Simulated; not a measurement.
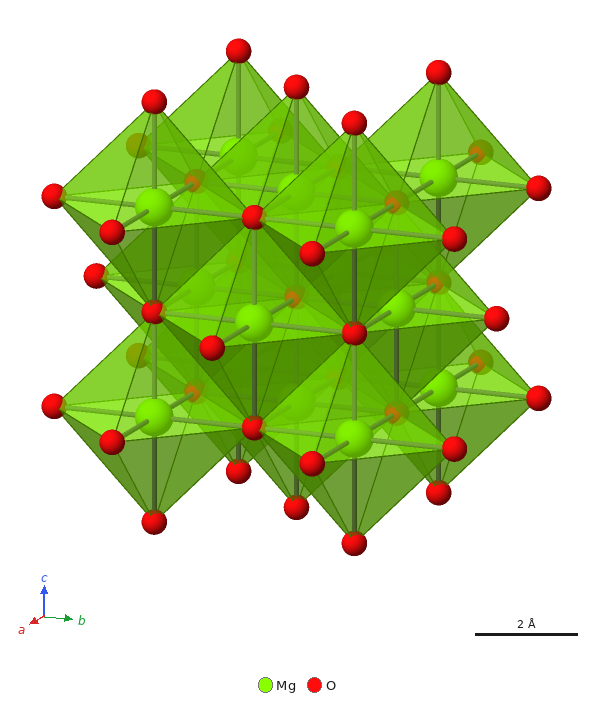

The structure (polyhedral view of the cell 4 times as large as that of the calculation, set on its symmetry axes, seen slightly off an axis; polyhedra are completed across the faces of the cell).

**MgO: single-point calculation**

MgO (Fm-3m, 2 atoms in the cell), computed with DFT PBE, scalar-relativistic, plane waves, PAW, no spin polarisation.

The structure derives from an entry of the Crystallography Open Database.

Input file
```yaml
crystal:
  lattice:
    - [0.0, 2.1422435737, 2.1422435737]
    - [2.1422435737, 0.0, 2.1422435737]
    - [2.1422435737, 2.1422435737, 0.0]
  atoms:
    - { symbol: Mg, position: [0.0, 0.0, 0.0] }
    - { symbol: O, position: [0.5, 0.5, 0.5] }
basis:
  ecutwfc: 420
  ecutrho_ratio: 4
kpoints:
  mp_grid: { grid: [14, 14, 14] }
hamiltonian:
  xc: pbe
scf:
  occupations: { method: gaussian, width: 0.05 }
output:
  forces: true
  stress: true
  eigenvalues: true
```

Launch command:
```bash
dft run input.yaml --threads 8 --pin off --max-ram 15360MiB --backend cpu --events-out ev --progress --plain --runs-dir out
```

What the program printed
```
Engine: dft, aarch64-unknown-linux-gnu
Pseudopotentials: kind: paw
Pseudopotential: Mg, paw, valence charge 10, recommended cutoff 420 eV (normal), Mg.paw
Pseudopotential: O, paw, valence charge 6, recommended cutoff 420 eV (normal), O.paw
Functional definition: PBE
  parameter kappa = 0.804
  parameter beta = 0.06672455060314922
  exchange = pbe_x(kappa = kappa, mu = beta*pi^2/3)
  correlation = pbe_c(beta = beta)
Crystal: 2 atoms, lattice volume = 19.662 Å³
Basis set: ecut = 420 eV, 387 PW (Γ), exchange–correlation on 48×48×48 points (8 copies of the dense FFT grid, shifted against one another)
Bands: 12, of which v1, the nominal top of the filled ones, is band 8 counted from 1 (7 counted from 0)
Symmetry: 48 space group operations
Space group: Fm-3m (ITA 225), of the structure as read, at distance tolerance 2.7e-5 Å
k-points: 104 of 2744
Non-local potential: Mg, projectors of the file, l = 0: 3, l = 1: 2, l = 2: 1
Non-local potential: O, projectors of the file, l = 0: 2, l = 1: 2, l = 2: 1
PAW form: soft (Blöchl's): semilocal exchange-correlation on the pseudo side does not see the compensation charge
PAW one-centre angular grid: Mg, 110 points (default); XC on 64 Gauss nodes
PAW one-centre angular grid: O, 110 points (default); XC on 64 Gauss nodes
Initial density: superposition of atomic densities (neutral atoms: chi_scale 0, normalization atom), corrected by the library's trained network
Initial wavefunctions: pseudopotential atomic-orbital guess
Functional: x = pbe(κ = 0.804, μ = 0.2195149727645171), c = pbe(β = 0.06672455060314922)
SCF iter   1: F=—  HF=-2494.134646 eV  |F-HF|=—  |Δ(HF+E_count)|=         —  Δρ=7.90e-4  dr2=6.91e-5  ethr=1.77e-3  ⟨swp⟩=5.7  Hψ=7144  notcnv=0
preconditioner: auto → none  [insulator: Δε(μ)=4.266 eV  Ē_g=17.959 eV  σ=0.050 eV  W_gap=1.00  n_scr=8 (ndim 8)  ℏωp=23.7 eV  f_vac=0.000  D(μ)=0.00/eV (n_scr^D=0)  ε∞_Penn≈2.7]
SCF iter   2: F=—  HF=-2494.134815 eV  |F-HF|=—  |Δ(HF+E_count)|=   1.69e-4  Δρ=3.44e-4  dr2=7.88e-6  ethr=4.32e-7  ⟨swp⟩=2.8  Hψ=3121  notcnv=0
SCF iter   3: F=—  HF=-2494.134838 eV  |F-HF|=—  |Δ(HF+E_count)|=   2.33e-5  Δρ=1.79e-4  dr2=1.39e-6  ethr=4.93e-8  ⟨swp⟩=2.2  Hψ=1540  notcnv=0
SCF iter   4: F=—  HF=-2494.134855 eV  |F-HF|=—  |Δ(HF+E_count)|=   1.64e-5  Δρ=3.39e-5  dr2=1.48e-7  ethr=8.71e-9  ⟨swp⟩=2.0  Hψ=1664  notcnv=0
iter 5 did not close the SCF: its close was put off for the readings that it lacked (scf_convergence_deferred on its scf_iter line)
SCF iter   5: F=-2494.134855 eV  HF=-2494.134855 eV  |F-HF|=1.89e-8  |Δ(HF+E_count)|=   7.59e-9  Δρ=1.25e-5  dr2=2.24e-8  ethr=9.23e-10  ⟨swp⟩=1.9  Hψ=1444  notcnv=0
SCF iter   6: F=-2494.134855 eV  HF=-2494.134855 eV  |F-HF|=4.80e-9  |Δ(HF+E_count)|=   4.68e-9  Δρ=5.99e-6  dr2=5.61e-9  ethr=1.40e-10  ⟨swp⟩=2.1  Hψ=3754  notcnv=0
SCF 1 converged in 6 iterations: F = -2494.134855 eV  dr2 = 5.61e-9
  greatest PAW one-centre occupation: 1.000 electrons in one spin orbital (limit 2), on the Mg atom at site 0 (counted from 0), in its partial waves of l = 0
```

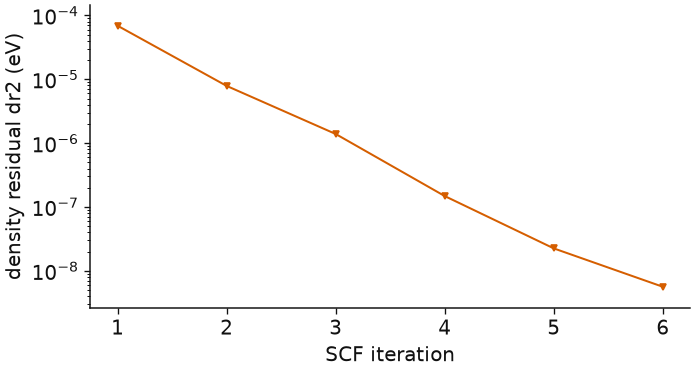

Convergence of the self-consistent field: density residual dr2 against the SCF iteration. The residual falls at every step.

```
SCF converged after 6 iterations
Free energy (F): -2494.134855 eV
Harris-Foulkes:  -2494.134855 eV  (|F-HF|=4.80e-9)
Internal energy: -2494.134855 eV  (E = F + TS)
E sigma→0 (E₀):  -2494.134855 eV
Fermi energy:    9.647410 eV
--- Per-component energies (eV) ---
  E_band       = -303.035925
  E_kinetic    = 254.404913
  E_local      = -1634.461786  (includes V_loc(G=0)·N_el)
  E_nonlocal   = 142.716405
  E_hartree    = 565.787196
  E_xc         = -104.830169
  E_vxc        = -134.302963  (∫ρ·V_xc dr)
  E_paw        = -450.182667  (= ΣΔE_a)
  E_vpaw       = -62.967833  (= ΣTr[D̂ρ^β])
  E_aug_tail   = 0.002437  (compensation charges beyond the density's cutoff)
  E_ewald      = -1267.571184
  E_smearing   = -0.000000  (= −TS)
  E_closure    = -0.000000  (closes the sum)
  Σ components = -2494.134855   (vs F -2494.134855, Δ=0.00e0)
--- Forces (eV/Å), atoms counted from 1 ---
  atom   1  Mg    -0.00000000     0.00000000    -0.00000000
  atom   2  O      0.00000000    -0.00000000    -0.00000000
  max |Σ_I F_I| component: 1.54e-29 eV/Å
--- Stress (GPa, compression-positive) ---
       -3.074265      -0.000000       0.000000
        0.000000      -3.074265       0.000000
        0.000000       0.000000      -3.074265
  P = ⅓ Tr σ = -3.0743 GPa (-30.743 kbar)
--- Band table (eV; the first three rows and the last of 104) ---
  k-point 0: bands = ["-64.9641", "-31.6909", "-31.6909", "-31.6909", "-9.4841", "7.5154", "7.5154", "7.5154", "11.7788", "23.0422", "23.0422", "23.0422"]
  k-point 1: bands = ["-64.9638", "-31.6944", "-31.6913", "-31.6913", "-9.4329", "7.1650", "7.4837", "7.4837", "12.1267", "22.2930", "23.1589", "23.1589"]
  k-point 2: bands = ["-64.9628", "-31.7041", "-31.6923", "-31.6923", "-9.2860", "6.3589", "7.3960", "7.3960", "12.9130", "21.0825", "23.4505", "23.4505"]
  k-point 103: bands = ["-64.9552", "-31.7364", "-31.7284", "-31.7159", "-8.0368", "4.4745", "5.0237", "5.8610", "18.4351", "18.9197", "19.1771", "22.6026"]
```

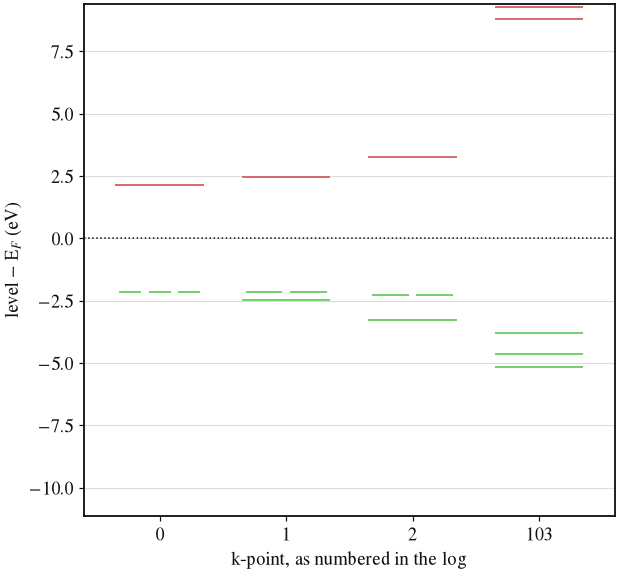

Kohn–Sham levels near the Fermi level (dotted) at the few k-points that the log prints; levels within 0.02 eV of each other stand side by side. Among these points the highest filled and lowest empty levels are 4.26 eV apart, which is the gap on the mesh.

Results in brief

- outcome: converged
- space group (tolerance 0.01 Å): Fm-3m (225)
- electrons treated: 16
- free energy: −2494.1349 eV
- Fermi energy: 9.647 eV
- gap on the k-point mesh: 4.26 eV
- pressure: −3.07 GPa
- largest force (length of the vector): under 0.001 eV/Å
- hardware: 8 threads of Arm Neoverse V2, 24 GiB of memory available, shared host
- peak memory: 0.28 GiB

Cost: the PBE single point behind this (2 atoms in its input) took 0.35 s of wall time on 8 threads of Arm Neoverse V2. The machine was shared, so the time is rough. The program was a development build.
